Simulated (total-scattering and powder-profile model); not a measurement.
# Al₂O₃: how vibrations blur the distances

Al₂O₃ in the trigonal space group R3m, with a = 3.002 Å and c = 17.300 Å (computed by DFT). G(r) was computed for X-rays from the same positions with three strengths of thermal motion, and cut at Q = 24 Å⁻¹.

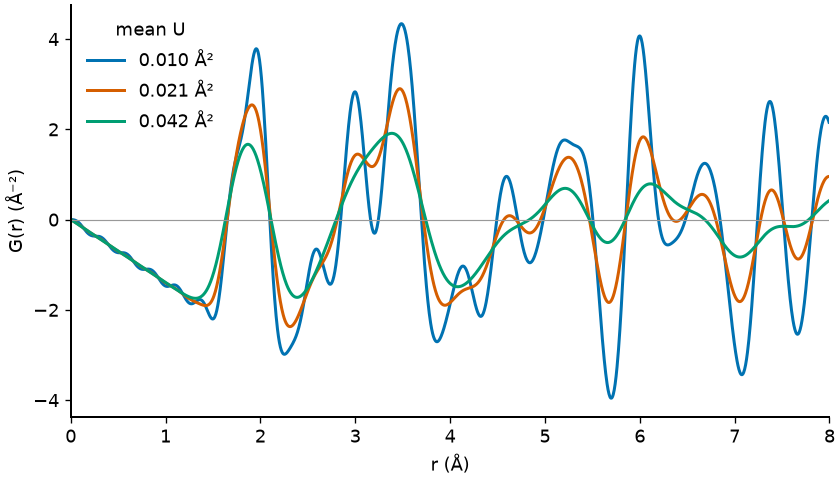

The highest peak shown, at 3.49 Å, sinks from 4.3 to 1.9 Å⁻² as the mean square displacement of the atoms (along one direction) goes from 0.010 to 0.042 Å². A pair's distance spreads by the displacements of both atoms, so its peak has the variance Uᵢ + Uⱼ; the number of pairs, and with it the area, stays. The model lets near neighbours move partly together, which keeps the first peaks sharper than the far ones. This is not the usual form of Al₂O₃, which has the space group R3̄c.
